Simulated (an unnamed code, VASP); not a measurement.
**LaS: VASP beside the unnamed code**

Aim: how closely do two programs agree when they are given the same cell, functional and k mesh?

Method: plane waves, with VASP 6.6.1 beside it; zone-centre phonons at PBEsol with D3(BJ) and zone-centre phonons at r2SCAN, in the unnamed code.

## Step 1: The structure

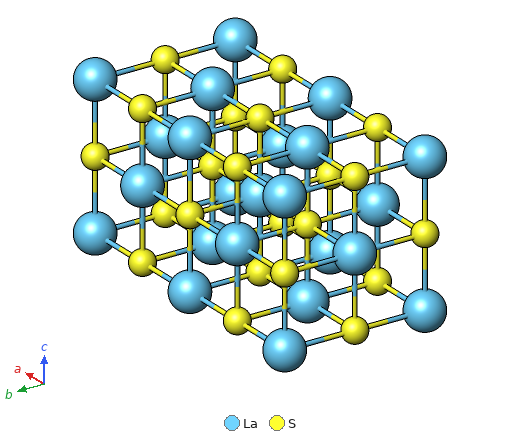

The cell as given, from a free direction (lanthanum blue, sulfur yellow). 2×1×1 cells are drawn. This picture shows the conventional cell, with its axes. Some periodic images of atoms are drawn too.

Structure file:

```cif
data_structure
_symmetry_space_group_name_H-M 'Fm-3m'
_symmetry_Int_Tables_number 225
_cell_length_a 5.7385
_cell_length_b 5.7385
_cell_length_c 5.7385
_cell_angle_alpha 90.000
_cell_angle_beta 90.000
_cell_angle_gamma 90.000
_cell_volume 188.97
loop_
_atom_site_label
_atom_site_type_symbol
_atom_site_symmetry_multiplicity
_atom_site_Wyckoff_symbol
_atom_site_fract_x
_atom_site_fract_y
_atom_site_fract_z
_atom_site_occupancy
La1 La 4 a 0.00000 0.00000 0.00000 1
S1 S 4 b 0.50000 0.00000 0.00000 1
```

## Step 2: unnamed code: zone-centre phonons, PBEsol with D3(BJ)

The unnamed code runs on its default PAW (the set named soft_2) files.

Second derivatives magnify differences that forces hide, and they need a tight electronic threshold.

The input, input.yaml:

```yaml
crystal:
  lattice:
    - [0.0, 2.8692645474, 2.8692645474]
    - [2.8692645474, 0.0, 2.8692645474]
    - [2.8692645474, 2.8692645474, 0.0]
  atoms:
    - { symbol: La, position: [0.0, 0.0, 0.0] }
    - { symbol: S, position: [0.5, 0.5, 0.5] }
hamiltonian:
  xc: pbesol
  pseudopotentials: { kind: paw }
  dispersion: d3bj
kpoints:
  mp_grid: { grid: [10, 10, 10] }
scf:
  occupations: { method: methfessel_paxton, width: 0.15 }
phonons:
  method: dfpt
  qpoints: [[0, 0, 0]]
```

Launch:

```sh
> dft run input.yaml --threads 4 --pin off --max-ram 9216MiB --backend cpu --events-out ev --progress --plain --runs-dir out
```

Numbers of over 12 decimals in the logs are rounded to 6 here.

The log of the run:

```text
Engine: dft, aarch64-unknown-linux-gnu
Pseudopotentials: kind: paw
Pseudopotential: La, paw, valence charge 11, recommended cutoff 420 eV (normal), La.paw
Pseudopotential: S, paw, valence charge 6, recommended cutoff 420 eV (normal), S.paw
Functional definition: PBEsol
  exchange = pbesol_x
  correlation = pbesol_c
Crystal: 2 atoms, lattice volume = 47.243 Å³
Basis set: ecut = 420 eV, 941 PW (Γ), exchange–correlation on 60×60×60 points (8 copies of the dense FFT grid, shifted against one another)
Bands: 13, of which v1, the nominal top of the filled ones, is band 9 counted from 1 (8 counted from 0)
Symmetry: 48 space group operations
k-points: 102 of 1000 (irreducible under 8 space group operations, time reversal used)
Non-local potential: La, projectors of the file, l = 0: 3, l = 1: 2, l = 2: 2, l = 3: 3
Non-local potential: S, projectors of the file, l = 0: 2, l = 1: 2, l = 2: 2
PAW form: soft (Blöchl's): semilocal exchange-correlation on the pseudo side does not see the compensation charge
PAW frozen core: La, regenerated for the run's functional, and the local potential with it (the file was generated under x = pbe(κ = 0.804, μ = 0.219515), c = pbe(β = 0.066725))
PAW frozen core: S, regenerated for the run's functional, and the local potential with it (the file was generated under x = pbe(κ = 0.804, μ = 0.219515), c = pbe(β = 0.066725))
PAW one-centre angular grid: La, 590 points (default); XC on 64 Gauss nodes
PAW one-centre angular grid: S, 110 points (default); XC on 64 Gauss nodes
Initial density: superposition of atomic densities (neutral atoms: chi_scale 0, normalization atom), corrected by the library's trained network
Initial wavefunctions: pseudopotential atomic-orbital guess
Functional: x = pbesol(κ = 0.804, μ = 0.123457), c = pbesol(β = 0.046)
SCF iter   1: F=—  HF=-7051.555757 eV  |F-HF|=—  |Δ(HF+E_count)|=         —  Δρ=4.00e-3  dr2=1.21e-2  ethr=1.77e-3  ⟨swp⟩=4.5  Hψ=6670  notcnv=0
preconditioner: auto → none  [insulator: Δε(μ)=0.110 eV  Ē_g=11.773 eV  σ=0.150 eV  W_gap=0.51  n_scr=14 (ndim 8)  ℏωp=20.9 eV  f_vac=0.000  D(μ)=0.95/eV (n_scr^D=8)  ε∞_Penn≈4.2]
SCF iter   2: F=—  HF=-7051.551810 eV  |F-HF|=—  |Δ(HF+E_count)|=   3.95e-3  S|Δr|=    0.00e0  Δρ=1.58e-3  dr2=1.58e-3  ethr=7.14e-5  ⟨swp⟩=2.1  Hψ=2694  notcnv=0
SCF iter   3: F=—  HF=-7051.551408 eV  |F-HF|=—  |Δ(HF+E_count)|=   4.02e-4  S|Δr|=    0.00e0  Δρ=6.94e-4  dr2=1.28e-4  ethr=9.30e-6  ⟨swp⟩=2.0  Hψ=2143  notcnv=0
SCF iter   4: F=—  HF=-7051.551450 eV  |F-HF|=—  |Δ(HF+E_count)|=   4.17e-5  S|Δr|=    0.00e0  Δρ=2.51e-4  dr2=1.22e-5  ethr=7.54e-7  ⟨swp⟩=2.5  Hψ=1771  notcnv=0
SCF iter   5: F=—  HF=-7051.551459 eV  |F-HF|=—  |Δ(HF+E_count)|=   9.23e-6  S|Δr|=    0.00e0  Δρ=2.24e-5  dr2=8.45e-8  ethr=7.16e-8  ⟨swp⟩=1.1  Hψ=1399  notcnv=0
SCF iter   6: F=—  HF=-7051.551459 eV  |F-HF|=—  |Δ(HF+E_count)|=   5.77e-8  S|Δr|=    0.00e0  Δρ=1.81e-6  dr2=4.38e-10  ethr=4.97e-10  ⟨swp⟩=2.8  Hψ=2222  notcnv=0
SCF iter   7: F=-7051.551459 eV  HF=-7051.551459 eV  |F-HF|=1.82e-12  |Δ(HF+E_count)|=  3.10e-10  S|Δr|=    0.00e0  Δρ=1.08e-7  dr2=3.99e-12  ethr=1.00e-12  ⟨swp⟩=4.9  Hψ=6724  notcnv=0
SCF 1 converged in 7 iterations: F = -7051.551459 eV  dr2 = 3.99e-12
  greatest PAW one-centre occupation: 0.971 electrons in one spin orbital (limit 2), on the La atom at site 0 (counted from 0), in its partial waves of l = 0
DFPT response loops at Γ: preconditioner auto → Kerker (q_TF=auto, 2.301 Å⁻¹) (partly filled bands, converged f_vac=0.000); β = 1.00, the filter's whole step (`scf.mixing.beta` (0.50) is not read by the response loops under this deck's `scf.mixing.preconditioner`; to damp them name `kerker` or `kerker_dos`, under which they read `scf.mixing.beta`, and type it under 1.00, their step now; both keys bind the ground state too); Broyden in place of MSR1
SCF converged after 7 iterations
Stability not checked: this state was not tested for a lower state beside it, because cold or Methfessel-Paxton smearing, or corrected tetrahedra, fill the levels in a way that the test cannot read (fill_not_monotonic; see scf.lower_state_search)
Free energy (F): -7051.551459 eV
Harris-Foulkes:  -7051.551459 eV  (|F-HF|=1.82e-12)
Internal energy: -7051.553272 eV  (E = F + TS)
E sigma→0 (E₀):  -7051.551912 eV
Entropy (-TS):   0.001813 eV (0.906 meV/atom)
Fermi energy:    12.366241 eV
--- Per-component energies (eV) ---
  E_band       = -8.476888
  E_kinetic    = 303.380967
  E_local      = -363.382473  (includes V_loc(G=0)·N_el)
  E_nonlocal   = 126.504727
  E_hartree    = 116.890653
  E_xc         = -236.850468
  E_vxc        = -237.798295  (∫ρ·V_xc dr)
  E_paw        = -5913.812354  (= ΣΔE_a)
  E_vpaw       = -70.963157  (= ΣTr[D̂ρ^β])
  E_aug_tail   = 0.000002  (compensation charges beyond the density's cutoff)
  E_ewald      = -1083.597735
  E_disp       = -0.918048  (pairwise vdW)
  E_core_change = 0.231459  (= ΣΔE_core)
  E_smearing   = 0.001813  (= −TS)
  E_closure    = -0.000000  (closes the sum)
  Σ components = -7051.551459   (vs F -7051.551459, Δ=0.00e0)
--- Band table (eV; the first three rows and the last of 102) ---
  k-point 0: bands = [... 5 lower, 9.1402, 9.1402, 9.1402, 12.5184, 12.5184, 12.5184, 13.5697, 13.5697]
  k-point 1: bands = [... 5 lower, 8.7762, 8.9068, 8.9068, 12.4681, 12.6743, 12.6743, 13.8321, 13.8321]
  k-point 2: bands = [... 5 lower, 7.9987, 8.4126, 8.4126, 12.5071, 13.0866, 13.0866, 14.2133, 14.2133]
  k-point 101: bands = [... 5 lower, 7.6892, 8.7465, 8.7507, 12.1650, 13.4475, 14.3162, 14.3616, 14.3974]
--- Phonons (Γ-DFPT): 2 representative perturbations + reference, on 102 of 1000 k-points (Σ response iterations 6) ---
  k mesh reduced under 8 symmetry operations, with k and −k counted as one. Each operation leaves every solved perturbation unchanged. A smaller set is not used because it would not reduce the number of displacements times k-points to solve
  ASR residual: 9.269e-5 → 0.000e0 eV/Å²; symmetrization residual: 2.994e-6 eV/Å²
  pairwise dispersion correction: d3bj (s6 = 1.0, s8 = 2.9491, a1 = 0.4466, a2_bohr = 6.1742), with the weights of each atom's references fixed at the reference crystal's, and the forces and stress that the weights' published response gives there kept as a pressure on the atom's counted neighbours (hamiltonian.dispersion)
  ASR residual per site (eV/Å²): 2.38e-5 9.27e-5
  Γ frequencies (cm⁻¹): 0.00 0.00 0.00 284.67 284.67 284.67
  non-analytic LO–TO correction: not included (Born effective charges unavailable; polar crystals: no LO–TO splitting at Γ)
--- Phonons (arbitrary-q DFPT): 1 explicit q-point ---
  q = [0, 0, 0] (of the zone-centre solve; hermiticity 7.71e-7, symmetrization 2.81e-14): -0.00 0.00 0.00 284.67 284.67 284.67
  sum rule: each row above includes the acoustic sum rule's correction from the zone centre's row sums; it moved no ω² by more than (0.89 cm⁻¹)²
```

The job ended after 4.6 s (4 threads of Arm Neoverse V2, shared host; peak memory 0.55 GiB; 16 s of CPU time).

## Step 3: VASP: zone-centre phonons, PBEsol with D3(BJ)

The same cell, functional, mesh and smearing now go to VASP, with its own data sets and cutoff.

Lines of VASP's logs that name or quote its potential files are left out.

The input, INCAR:

```
SYSTEM = LaS
PREC = Accurate
ENCUT = 450
EDIFF = 1E-08
NELM = 100
ISMEAR = 1
SIGMA = 0.15
LREAL = .FALSE.
ALGO = Normal
GGA = PS
IVDW = 12
NBANDS = 14
LORBIT = 11
LWAVE = .FALSE.
LCHARG = .FALSE.
KPAR = 2
IBRION = 6
NFREE = 2
POTIM = 0.015
NSW = 1
ISIF = 2
```

The input, POSCAR:

```
LaS
1.0
    0.0000000000      2.8692645474      2.8692645474
    2.8692645474      0.0000000000      2.8692645474
    2.8692645474      2.8692645474      0.0000000000
La S
1 1
Direct
    0.0000000000      0.0000000000      0.0000000000
    0.5000000000      0.5000000000      0.5000000000
```

The input, KPOINTS:

```
Automatic mesh
0
Gamma
10 10 10
0 0 0
```

The projector-augmented-wave data sets are La and S (PBE family, release 64).

Launch:

```sh
> mpirun -np 2 vasp_std
```

The log of the run:

```text
[banner, memory and clock lines left out]
running    2 mpi-ranks, on    1 nodes
 distrk:  each k-point on    1 cores,    2 groups
 distr:  one band on    1 cores,    1 groups

 POSCAR found type information on POSCAR LaS
 POSCAR found :  2 types and       2 ions
|                                                                             |
|               ----> ADVICE to this user running VASP <----                  |
|                                                                             |
|     You enforced a specific xc type in the INCAR file but a different       |
|     [... a line on the potential file left out ...]
|     I HOPE YOU KNOW WHAT YOU ARE DOING!                                     |
|                                                                             |

 LDA part: xc-table for (Slater+PW92), standard interpolation
 POSCAR, INCAR and KPOINTS ok, starting setup
 FFT: planning ... GRIDC
 FFT: planning ... GRID_SOFT
 FFT: planning ... GRID
 WAVECAR not read
 entering main loop
       N       E                     dE             d eps       ncg     rms          rms(c)
DAV:   1     0.135166965053E+03    0.13517E+03   -0.56428E+03  1348   0.146E+03
DAV:   2     0.168119275629E+01   -0.13349E+03   -0.12600E+03  1724   0.231E+02
DAV:   3    -0.135041196089E+02   -0.15185E+02   -0.14682E+02  2038   0.107E+02
DAV:   4    -0.142966367810E+02   -0.79252E+00   -0.73470E+00  2282   0.205E+01
DAV:   5    -0.143446103932E+02   -0.47974E-01   -0.47873E-01  2068   0.435E+00    0.518E+00
DAV:   6    -0.141994020497E+02    0.14521E+00   -0.39023E-01  2000   0.316E+00    0.347E+00
DAV:   7    -0.141797350646E+02    0.19667E-01   -0.98142E-02  2290   0.225E+00    0.137E+00
DAV:   8    -0.141798880055E+02   -0.15294E-03   -0.22554E-02  2192   0.135E+00    0.210E-01
DAV:   9    -0.141800770420E+02   -0.18904E-03   -0.54743E-03  2478   0.660E-01    0.107E-01
DAV:  10    -0.141802993069E+02   -0.22226E-03   -0.10156E-03  1864   0.252E-01    0.429E-02
DAV:  11    -0.141803659048E+02   -0.66598E-04   -0.71646E-04  2562   0.220E-01    0.422E-02
DAV:  12    -0.141804041917E+02   -0.38287E-04   -0.11954E-04  1876   0.889E-02    0.214E-02
DAV:  13    -0.141804121133E+02   -0.79217E-05   -0.30095E-05  2488   0.400E-02    0.158E-02
DAV:  14    -0.141804166225E+02   -0.45092E-05   -0.35216E-05  1850   0.517E-02    0.707E-03
DAV:  15    -0.141804170113E+02   -0.38880E-06   -0.35497E-06  2500   0.166E-02    0.730E-03
DAV:  16    -0.141804169926E+02    0.18684E-07   -0.27114E-07  2072   0.350E-03    0.324E-03
DAV:  17    -0.141804169346E+02    0.58066E-07   -0.18463E-07  2318   0.255E-03    0.596E-04
DAV:  18    -0.141804169195E+02    0.15120E-07   -0.12291E-08  1678   0.766E-04    0.365E-04
DAV:  19    -0.141804169132E+02    0.62835E-08   -0.13767E-09  1228   0.465E-04
   1 F= -.15098151E+02 E0= -.15098787E+02  d E =0.190958E-02
[...]
2 F= -.15097273E+02 E0= -.15097908E+02  d E =0.190636E-02
[...]
3 F= -.15097273E+02 E0= -.15097908E+02  d E =0.190637E-02
[...]
4 F= -.15097278E+02 E0= -.15097913E+02  d E =0.190637E-02
 Finite differences progress:
  Degree of freedom:   2/  2
  Displacement:        1/  2
  Total:               3/  4
 bond charge predicted
       N       E                     dE             d eps       ncg     rms          rms(c)
DAV:   1    -0.141748490896E+02    0.46948E-02   -0.74688E-01  2856   0.400E+00    0.338E-01
DAV:   2    -0.141797539061E+02   -0.49048E-02   -0.51704E-02  4896   0.220E+00    0.120E-01
DAV:   3    -0.141796263230E+02    0.12758E-03   -0.10067E-03  4204   0.177E-01    0.759E-02
DAV:   4    -0.141795393381E+02    0.86985E-04   -0.63639E-04  4090   0.139E-01    0.372E-02
DAV:   5    -0.141795461142E+02   -0.67761E-05   -0.10213E-04  4148   0.813E-02    0.141E-02
DAV:   6    -0.141795437588E+02    0.23554E-05   -0.94397E-06  4416   0.209E-02    0.379E-03
DAV:   7    -0.141795438449E+02   -0.86098E-07   -0.25593E-06  4264   0.114E-02    0.640E-03
DAV:   8    -0.141795438449E+02   -0.87994E-10   -0.16848E-07  4494   0.331E-03    0.470E-03
DAV:   9    -0.141795438456E+02   -0.63960E-09   -0.10974E-08  3052   0.120E-03
   5 F= -.15097278E+02 E0= -.15097913E+02  d E =0.190636E-02
 Finite differences progress:
  Degree of freedom:   2/  2
  Displacement:        2/  2
  Total:               4/  4
```

From OUTCAR (step 3):

```text
ion  position               nearest neighbor table
   1  0.000  0.000  0.000-   2 2.87   2 2.87   2 2.87   2 2.87   2 2.87   2 2.87
   2  0.500  0.500  0.500-   1 2.87   1 2.87   1 2.87   1 2.87   1 2.87   1 2.87

  LATTYP: Found a face centered cubic cell.
 ALAT       =     5.7385290948

 Subroutine GETGRP returns: Found 48 space group operations
 (whereof 48 operations were pure point group operations)

The static configuration has the point symmetry O_h .

 Found     47 irreducible k-points:

   k-points           NKPTS =     47   k-points in BZ     NKDIM =     47   number of bands    NBANDS=     14

   dimension x,y,z NGX =    28 NGY =   28 NGZ =   28
   dimension x,y,z NGXF=    56 NGYF=   56 NGZF=   56

   ENCUT  =  450.0 eV  33.07 Ry    5.75 a.u.   7.02  7.02  7.02*2*pi/ulx,y,z

   NELECT =      17.0000    total number of electrons

 k-points in reciprocal lattice and weights: Automatic mesh
   0.00000000  0.00000000  0.00000000       0.001
   0.10000000  0.00000000  0.00000000       0.008
   0.20000000  0.00000000  0.00000000       0.008
   0.30000000  0.00000000  0.00000000       0.008
   0.40000000  0.00000000  0.00000000       0.008
   0.50000000  0.00000000  0.00000000       0.004
   0.10000000  0.10000000  0.00000000       0.006
   0.20000000  0.10000000  0.00000000       0.024
   0.30000000  0.10000000  0.00000000       0.024
[...]
-0.30000000  0.40000000  0.20000000       0.024
  -0.30000000  0.50000000  0.20000000       0.012

 Edisp (eV)   -0.91773

 average (electrostatic) potential at core
       1 -94.5726       2 -83.0367

 E-fermi :   9.3833

 k-point     1 :       0.0000    0.0000    0.0000
  band No.  band energies     occupation
    ...
      4      -6.9403      2.00000
      5      -4.5761      2.00000
      6       6.1435      2.00000
      7       6.1435      2.00000
      8       6.1436      2.00000
      9       9.5200     -0.02649
     10       9.5206     -0.02785
     11       9.5206     -0.02785
     12      10.5756     -0.00000
     13      10.5766     -0.00000
    ...

 k-point     2 :       0.1000    0.0000    0.0000
  band No.  band energies     occupation
    ...
      4      -6.9471      2.00000
      5      -4.3242      2.00000
      6       5.7780      2.00000
      7       5.9090      2.00000
      8       5.9104      2.00000
      9       9.4773      0.13686
     10       9.6787     -0.01763
     11       9.6789     -0.01755
     12      10.8582     -0.00000
     13      10.8587     -0.00000
    ...

 k-point     3 :       0.2000    0.0000    0.0000
  band No.  band energies     occupation
    ...
      4      -6.9645      2.00000
      5      -3.7934      2.00000
      6       5.0010      2.00000
      7       5.4133      2.00000
      8       5.4142      2.00000
      9       9.5257     -0.03808
     10      10.1024     -0.00000
     11      10.1024     -0.00000
     12      11.2974     -0.00000
     13      11.2975     -0.00000
    ...

 Edisp (eV)   -0.91773

  Total       0.00757     0.00032     0.00032    -0.00000     0.00000     0.00000
  in kB       0.25663     0.01081     0.01081    -0.00000     0.00000     0.00000
  external pressure =        0.09 kB  Pullay stress =        0.00 kB

  energy-cutoff  :      450.00
  volume of cell :       47.24
      direct lattice vectors                 reciprocal lattice vectors
     0.000000000  2.869264547  2.869264547    -0.174260683  0.174260683  0.174260683
     2.869264547  0.000000000  2.869264547     0.174260683 -0.174260683  0.174260683
     2.869264547  2.869264547  0.000000000     0.174260683  0.174260683 -0.174260683

 POSITION                                       TOTAL-FORCE (eV/Angst)
 -----------------------------------------------------------------------------------
      0.00000      0.00000      0.00000        -0.116338      0.000000      0.000000
      2.85426      2.86926      2.86926         0.116338      0.000000      0.000000
 -----------------------------------------------------------------------------------
    total drift:                                0.000176      0.000000      0.000000

  FREE ENERGIE OF THE ION-ELECTRON SYSTEM (eV)
  ---------------------------------------------------
  free  energy   TOTEN  =       -15.0972779604 eV

  energy  without entropy=      -15.0991843206  energy(sigma->0) =      -15.09791341

 Eigenvectors and eigenvalues of the dynamical matrix
 ----------------------------------------------------

   1 f  =    8.531593 THz    53.605583 2PiTHz  284.583326 cm-1    35.283820 meV
             X         Y         Z           dx          dy          dz
      0.000000  0.000000  0.000000     0.000000    0.433604    0.000000
      2.869265  2.869265  2.869265     0.000000   -0.901104    0.000000

   2 f  =    8.531593 THz    53.605583 2PiTHz  284.583326 cm-1    35.283820 meV
             X         Y         Z           dx          dy          dz
      0.000000  0.000000  0.000000    -0.433604    0.000000    0.000000
      2.869265  2.869265  2.869265     0.901104    0.000000    0.000000

   3 f  =    8.531593 THz    53.605583 2PiTHz  284.583326 cm-1    35.283820 meV
             X         Y         Z           dx          dy          dz
      0.000000  0.000000  0.000000     0.000000    0.000000   -0.433604
      2.869265  2.869265  2.869265     0.000000    0.000000    0.901104

   4 f/i=    0.004962 THz     0.031175 2PiTHz    0.165504 cm-1     0.020520 meV
             X         Y         Z           dx          dy          dz
      0.000000  0.000000  0.000000     0.000000   -0.901104    0.000000
      2.869265  2.869265  2.869265     0.000000   -0.433604    0.000000

   5 f/i=    0.004962 THz     0.031175 2PiTHz    0.165504 cm-1     0.020520 meV
             X         Y         Z           dx          dy          dz
      0.000000  0.000000  0.000000     0.901104    0.000000    0.000000
      2.869265  2.869265  2.869265     0.433604    0.000000    0.000000

   6 f/i=    0.004962 THz     0.031175 2PiTHz    0.165504 cm-1     0.020520 meV
             X         Y         Z           dx          dy          dz
      0.000000  0.000000  0.000000     0.000000    0.000000    0.901104
      2.869265  2.869265  2.869265     0.000000    0.000000    0.433604

 ELASTIC MODULI CONTR FROM IONIC RELAXATION (kBar)
 Direction    XX          YY          ZZ          XY          YZ          ZX
 --------------------------------------------------------------------------------
 XX           0.0000      0.0000      0.0000      0.0000      0.0000      0.0000
 YY           0.0000      0.0000      0.0000      0.0000      0.0000      0.0000
 ZZ           0.0000      0.0000      0.0000      0.0000      0.0000      0.0000
 XY           0.0000      0.0000      0.0000      0.0000      0.0000      0.0000
 YZ           0.0000      0.0000      0.0000      0.0000      0.0000      0.0000
 ZX           0.0000      0.0000      0.0000      0.0000      0.0000      0.0000
 --------------------------------------------------------------------------------

 total charge
# of ion       s       p       d       f       tot
--------------------------------------------------
    1        2.025   5.637   0.790   0.187   8.638
    2        1.320   2.435   0.000   0.000   3.755
--------------------------------------------------
tot          3.345   8.072   0.790   0.187  12.394

[... 3 further parts left out ...]
```

(Continued in part 2 of 2.)

[Lines on the potential files, build, host, timing and source positions are cut from VASP's logs without a mark.]

[Logs are printed without paths, hosts, clocks, repeated set-up lines and the standing remarks that a program may print on its own settings, such as how far it seeks lower states.]

[Hosts, paths, dates, database ids (printed as entryN), source tags and the programs' standing remarks are cut or masked in the printed files.]
